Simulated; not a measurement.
# SiH4 (singlet): inputs that go wrong at distance H1–H2 along a hydrogen transfer = 0.840 Å

2 inputs are run for SiH4 (singlet) as typed; the log has to tell whether the result can be used and what must change.

Program: an electronic-structure code, Gaussian basis. Level of theory: the settings change from run to run. These are calculated values, not measurements.

4 further runs of the same task are left out: 4 that didn't finish.

## 1. The geometry

The geometry derives from fragments relaxed apart (PBE0/def2-TZVP) and kept rigid, so it is no stationary point. A hydrogen atom is moved between rigid fragments.

5 atoms, charge 0, spin multiplicity 1.

Atoms are counted from 1 here; the program's logs count them from 0.

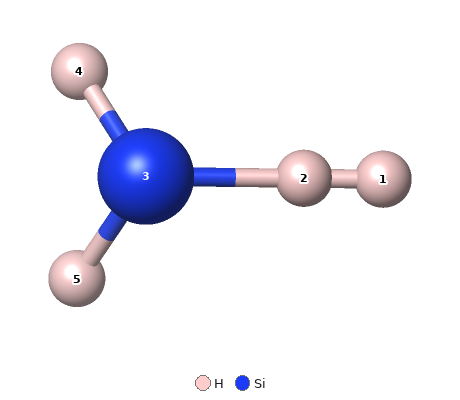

The geometry (hydrogen pink, silicon blue); atoms are numbered from 1 in the order of the file.

As a file:

```
H    -2.4229    0.0549    0.0000
H    -1.5829    0.0549    0.0000
Si    0.0931    0.0549    0.0000
H     0.7053   -0.8194    1.0900
H     0.7053   -0.8194   -1.0900
```

## 2. Try 1

in.yaml

```yaml
crystal:
  periodic: [false, false, false]
  atoms:
    - {symbol: H, position_ang: [-2.422866, 0.054876, 0.000000]}
    - {symbol: H, position_ang: [-1.582866, 0.054876, 0.000000]}
    - {symbol: Si, position_ang: [0.093134, 0.054876, 0.000000]}
    - {symbol: H, position_ang: [0.705314, -0.819409, 1.090012]}
    - {symbol: H, position_ang: [0.705314, -0.819409, -1.090012]}
basis:
  gaussian: {orbitals: def2-SVPD}
correlation: {active_space: {window: {electrons: 2, orbitals: 2}}}
magnetization: {spin_polarized: true, initial_magnetization: 0}
```

Started as:

```console
$ dft run in.yaml --threads 1 --pin off --events-out ev --progress --plain --max-ram 2393MiB
```

Log:

```text
Error: invalid value for `correlation.active_space`: it starts from restricted Hartree–Fock orbitals; set hamiltonian.xc: hf without magnetization.spin_polarized
```

It took 0.03 s on 1 thread of Arm Neoverse N1, shared host.

Diagnosis: The run was refused. An active space is asked on unrestricted orbitals. Cure: drop spin_polarized: true.

## 3. Try 2

in.yaml

```yaml
crystal:
  periodic: [false, false, false]
  atoms:
    - {symbol: H, position_ang: [-4.578490, 0.103699, 0.000000]}
    - {symbol: H, position_ang: [-2.991142, 0.103699, 0.000000]}
    - {symbol: Si, position_ang: [0.175995, 0.103699, 0.000000]}
    - {symbol: H, position_ang: [1.332832, -1.548437, 2.059796]}
    - {symbol: H, position_ang: [1.332832, -1.548437, -2.059796]}
basis:
  gaussian: {orbitals: cc-pVDZ}
hamiltonian: {pseudopotentials: {relativity: scalar}}
correlation: {method: fic_mrcisd_q, electrons: outside_noble_gas, active_space: {window: {electrons: 2, orbitals: 5}}}
```

The command is unchanged.

Log, cut to the lines that bear on the results:

```text
Functional definition: HF
  name "HF"
  cite "Fock, Z. Phys. 61, 126 (1930) doi:10.1007/BF01340294"
  parent pbe
[...]
362 factors; integrals over basis functions are off by at most 8.7e-4 eV
[...]
mean field -7925.99555762 eV, -291.2749643098 hartree, gradient 6.9e-7 eV, S^2 0.000000; 3 other end points of the search recorded, 0 dependent functions left out; unrestricted orbitals would lower it
reference -7925.99555762 eV, -291.2749643098 hartree; 9, 9 occupied and 29, 29 virtual orbitals, 362 factors
state -7927.82733893 eV, -291.3422810313 hartree
contracted CI cycle   1: correlation 0.00000000 eV, 0.0000000000 hartree, residual 1.16e1 eV
contracted CI cycle   2: correlation -3.94931190 eV, -0.1451345354 hartree, residual 3.74e0 eV
contracted CI cycle   3: correlation -4.36841515 eV, -0.1605362958 hartree, residual 1.38e0 eV
contracted CI cycle   4: correlation -4.42134251 eV, -0.1624813403 hartree, residual 5.68e-1 eV
contracted CI cycle   5: correlation -4.43045783 eV, -0.1628163223 hartree, residual 2.73e-1 eV
contracted CI cycle   6: correlation -4.43228414 eV, -0.1628834378 hartree, residual 1.30e-1 eV
contracted CI cycle   7: correlation -4.43267765 eV, -0.1628978992 hartree, residual 4.74e-2 eV
contracted CI cycle   8: correlation -4.43272627 eV, -0.1628996857 hartree, residual 1.99e-2 eV
contracted CI cycle   9: correlation -4.43273545 eV, -0.1629000233 hartree, residual 7.26e-3 eV
contracted CI cycle  10: correlation -4.43273695 eV, -0.1629000782 hartree, residual 4.11e-3 eV
contracted CI cycle  11: correlation -4.43273742 eV, -0.1629000956 hartree, residual 2.18e-3 eV
contracted CI cycle  12: correlation -4.43273755 eV, -0.1629001005 hartree, residual 1.12e-3 eV
state -7927.82733893 eV, -291.3422810313 hartree; corrected -7933.42066899 eV, -291.5478321198 hartree
Total energy: -7933.42066899 eV, -291.5478321198 hartree
Relativity: scalar
```

Run time: 4.5 s. Hardware: 1 thread of Arm Neoverse N1, shared host.

**Diagnosis.** The run converged, which proves nothing about the input. The coordinates are scaled by the bohr-ångström factor. The shortest distance is 1.59 Å, against 0.84 Å in the geometry of step 1. Its energy belongs to another geometry. To mend it, restore the coordinates in ångström.

## 4. How the runs ended

| try | level | ended | cause | time |
| --- | --- | --- | --- | --- |
| 1 | CASSCF(2,2)/def2-SVPD | refused | an active space is asked on unrestricted orbitals | 0.03 s |
| 2 | MRCISD+Q(2,5)/cc-pVDZ | converged | the coordinates are scaled by the bohr-ångström factor | 4.5 s |

1 refused, 1 converged. The input that converges on a wrong geometry or spin is the dangerous one: no error points at it, so geometry and ⟨S²⟩ have to be checked.
